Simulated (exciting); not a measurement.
## ZrO2 (Cubic zirconia): the O K edge from the Bethe–Salpeter equation

Aim: the O K absorption edge of ZrO2 (Cubic zirconia) with the electron–hole interaction treated explicitly, and what each term of the kernel does.

Main program and level: exciting sodium; X-ray absorption, core-level Bethe-Salpeter equation, exchange and statically screened direct term, Tamm-Dancoff, all-electron LAPW+lo PBE.

The database entry behind the starting cell differs from later determinations by our own check (about 0.5 % short), so it need not match the best structure at ambient conditions.

## 1. Starting point

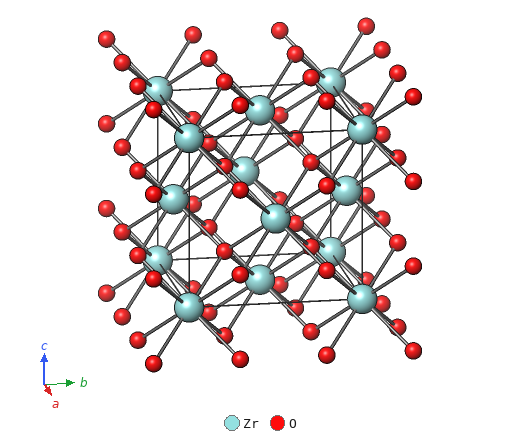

The cell as given, slightly off an axis (zirconium light teal, oxygen red). This picture shows the conventional cell, with its axes. Some periodic images of atoms are drawn too.

As a file:

```cif
data_structure
_symmetry_space_group_name_H-M 'P 1'
_symmetry_Int_Tables_number 1
_cell_length_a 3.5850
_cell_length_b 3.5850
_cell_length_c 3.5850
_cell_angle_alpha 60.000
_cell_angle_beta 60.000
_cell_angle_gamma 60.000
_cell_volume 32.58
loop_
_atom_site_label
_atom_site_type_symbol
_atom_site_fract_x
_atom_site_fract_y
_atom_site_fract_z
_atom_site_occupancy
Zr1 Zr 0.00000 0.00000 0.00000 1
O2 O 0.75000 0.75000 0.75000 1
O3 O 0.25000 0.25000 0.25000 1
```

Differences between curves are given as r.m.s. difference over r.m.s. height.

## 2. The self-consistent potential

The species files are the program's own, with muffin-tin radii set in the input.

The input, input.xml:

```
<input>
  <title>ZrO2</title>
  <structure speciespath="." autormt="false" epslat="1.0e-5">
    <crystal>
      <basevect>0.0000000000 4.7904557250 4.7904557250</basevect>
      <basevect>4.7904557250 0.0000000000 4.7904557250</basevect>
      <basevect>4.7904557250 4.7904557250 0.0000000000</basevect>
    </crystal>
    <species speciesfile="Zr.xml" rmt="2.240">
      <atom coord="0.0000000000 0.0000000000 0.0000000000"/>
    </species>
    <species speciesfile="O.xml" rmt="1.784">
      <atom coord="0.7500000000 0.7500000000 0.7500000000"/>
      <atom coord="0.2500000000 0.2500000000 0.2500000000"/>
    </species>
  </structure>
  <groundstate do="fromscratch" xctype="GGA_PBE" ngridk="5 5 5" rgkmax="7" gmaxvr="14" nempty="8" swidth="0.001" maxscl="100" epsengy="1e-5"/>
</input>
```

Launch:

```bash
$ OMP_NUM_THREADS=1 mpirun -n 4 exciting
```

Output:

```text
EXCITING SODIUM started
********************************************************************************
* Ground-state run starting from atomic densities                              *
********************************************************************************
+ Starting initialization                                                      +
 Lattice vectors (cartesian) :
      0.0000000000      4.7904557250      4.7904557250
      4.7904557250      0.0000000000      4.7904557250
      4.7904557250      4.7904557250      0.0000000000
 Reciprocal lattice vectors (cartesian) :
     -0.6558024610      0.6558024610      0.6558024610
      0.6558024610     -0.6558024610      0.6558024610
      0.6558024610      0.6558024610     -0.6558024610
 Unit cell volume                           :     219.8672211689
 Brillouin zone volume                      :       1.1281818732
 Species :    1 (Zr)
     parameters loaded from                 :    Zr.xml
     name                                   :    zirconium
     nuclear charge                         :     -40.00000000
     electronic charge                      :      40.00000000
     atomic mass                            :  166291.17910000
     muffin-tin radius                      :       2.24000000
     # of radial points in muffin-tin       :     400
     atomic positions (lattice) :
       1 :   0.00000000  0.00000000  0.00000000
 Species :    2 (O)
     parameters loaded from                 :    O.xml
     name                                   :    oxygen
     nuclear charge                         :      -8.00000000
     electronic charge                      :       8.00000000
     atomic mass                            :   29165.12203000
     muffin-tin radius                      :       1.78400000
     # of radial points in muffin-tin       :     250
     atomic positions (lattice) :
       1 :   0.75000000  0.75000000  0.75000000
       2 :   0.25000000  0.25000000  0.25000000
 Total number of atoms per unit cell        :       3
 Spin treatment                             :    spin-unpolarised
 Number of Bravais lattice symmetries       :      48
 Number of crystal symmetries               :      48
 k-point grid                               :       5    5    5
 Total number of k-points                   :      10
 k-point set is reduced with crystal symmetries
 R^MT_min * |G+k|_max (rgkmax)              :       7.00000000
 Species with R^MT_min                      :       2 (O)
 Maximum |G+k| for APW functions            :       3.92376682
 Maximum |G| for potential and density      :      14.00000000
 G-vector grid sizes                        :      32    32    32
 Total number of G-vectors                  :   10081
 Maximum angular momentum used for
     APW functions                          :       8
     computing H and O matrix elements      :       8
     potential and density                  :       8
     inner part of muffin-tin               :       2
 Total nuclear charge                       :     -56.00000000
 Total electronic charge                    :      56.00000000
 Total core charge                          :      32.00000000
 Total valence charge                       :      24.00000000
 Number of empty states                     :       8
 Total number of valence states             :      21
 Maximum Hamiltonian size                   :     250
 Maximum number of plane-waves              :     229
 Total number of local-orbitals             :      21
 Exchange-correlation type                  :      20
     Perdew-Burke-Ernzerhof, Phys. Rev. Lett. 77, 3865 (1996)
     Generalised gradient approximation (GGA)
 Smearing scheme                            :    Gaussian
 Smearing width                             :       0.00100000
 Using multisecant Broyden potential mixing
+ Ending initialization                                                        +
********************************************************************************
* Groundstate module started                                                   *
********************************************************************************
 Output level for this task is set to normal
+ Self-consistent loop started                                                 +
 Density and potential initialised from atomic data
+ SCF iteration number :    1                                                  +
 Total energy                               :     -3746.45429542
 _______________________________________________________________
 Fermi energy                               :         0.29706576
 Kinetic energy                             :      3874.76753004
 Coulomb energy                             :     -7489.16379319
 Exchange energy                            :      -129.46652838
 Correlation energy                         :        -2.59150389
 DOS at Fermi energy (states/Ha/cell)       :         0.00000000
 Electron charges :
     core                                   :        32.00000000
     core leakage                           :         0.00003791
     valence                                :        24.00000000
     interstitial                           :         2.92349517
     charge in muffin-tin spheres :
                  atom     1    Zr          :        36.37702970
                  atom     2     O          :         8.34973757
                  atom     3     O          :         8.34973757
     total charge in muffin-tins            :        53.07650483
     total charge                           :        56.00000000
 Estimated fundamental gap                  :         0.27300079
        valence-band maximum at    9      0.6000  0.4000  0.0000
     conduction-band minimum at    8      0.4000  0.4000  0.0000
[... further iterations ...]
| Convergence targets achieved. Performing final SCF iteration                 +
 Total energy                               :     -3749.95529246
 _______________________________________________________________
 Fermi energy                               :         0.35305571
 Kinetic energy                             :      3869.52194522
 Coulomb energy                             :     -7487.93383004
 Exchange energy                            :      -128.93367618
 Correlation energy                         :        -2.60973146
 DOS at Fermi energy (states/Ha/cell)       :         0.00000000
 Electron charges :
     core                                   :        32.00000000
     core leakage                           :         0.00003630
     valence                                :        24.00000000
     interstitial                           :         3.47674751
     charge in muffin-tin spheres :
                  atom     1    Zr          :        36.93190775
                  atom     2     O          :         7.79567237
                  atom     3     O          :         7.79567237
     total charge in muffin-tins            :        52.52325249
     total charge                           :        56.00000000
 Estimated fundamental gap                  :         0.13228575
        valence-band maximum at    9      0.6000  0.4000  0.0000
     conduction-band minimum at    1      0.0000  0.0000  0.0000
+ Self-consistent loop stopped                                                 +
 STATE.OUT is written
********************************************************************************
* Groundstate module stopped                                                   *
********************************************************************************
 Total time spent (seconds)                 :        18.47
- CAUTION! Warnings have been written in file WARNING.OUT !                    -
| EXCITING SODIUM stopped                                                      =
```

The job ended after 20 s (4 MPI ranks of Arm Neoverse V1, shared host).

The warnings file holds hints only, no warning.

The mesh shows a gap of 3.60 eV. Core levels (Dirac, from the valence top):

| atom | level | energy (eV) |
| --- | --- | --- |
| Zr | 2s1/2 | -2461.8 |
| Zr | 2p1/2 | -2252.9 |
| Zr | 2p3/2 | -2167.1 |
| Zr | 3s1/2 | -397.9 |
| Zr | 3p1/2 | -320.2 |
| Zr | 3p3/2 | -306.5 |
| Zr | 3d3/2 | -169.5 |
| Zr | 3d5/2 | -167.0 |
| O | 1s1/2 | -503.9 |

## 3. A richer basis for the empty states

Each species file gets more local orbitals, built from u and its energy derivative at 0.15 Ha and u at 0.9 Ha.

input.xml is that of step 2.

The input, SPECIES.xml, added lines:

```
<lo l="L">  <!-- L = 0, 1, 2 -->
  <wf matchingOrder="0" trialEnergy="0.1500" searchE="false"/>
  <wf matchingOrder="1" trialEnergy="0.1500" searchE="false"/>
  <wf matchingOrder="0" trialEnergy="0.9000" searchE="false"/>
</lo>
```

Launch:

```bash
$ OMP_NUM_THREADS=1 mpirun -n 4 exciting
```

Output:

```text
EXCITING SODIUM started
********************************************************************************
* Ground-state run starting from atomic densities                              *
********************************************************************************
+ Starting initialization                                                      +
[... lattice and species ...]
 Spin treatment                             :    spin-unpolarised
 Number of Bravais lattice symmetries       :      48
[...]
+ Self-consistent loop stopped                                                 +
 STATE.OUT is written
********************************************************************************
* Groundstate module stopped                                                   *
********************************************************************************
 Total time spent (seconds)                 :        23.89
- CAUTION! Warnings have been written in file WARNING.OUT !                    -
| EXCITING SODIUM stopped                                                      =
[key lines of the parts left out:]
Total energy                               :     -3749.95649536
Fermi energy                               :         0.35370303
```

It took 26 s on 4 MPI ranks.

Against the first ground state the total energy moves by -11 meV an atom and the gap by 0.00 eV.

[end of part 1 of 3]

[Banner, clock and machine lines of the logs are left out without a mark of their own.]

[Logs are printed without paths, hosts, clocks, repeated set-up lines and the standing remarks that a program may print on its own settings, such as how far it seeks lower states.]

[Hosts, paths, dates, database ids (printed as entryN), source tags and the programs' standing remarks are cut or masked in the printed files.]
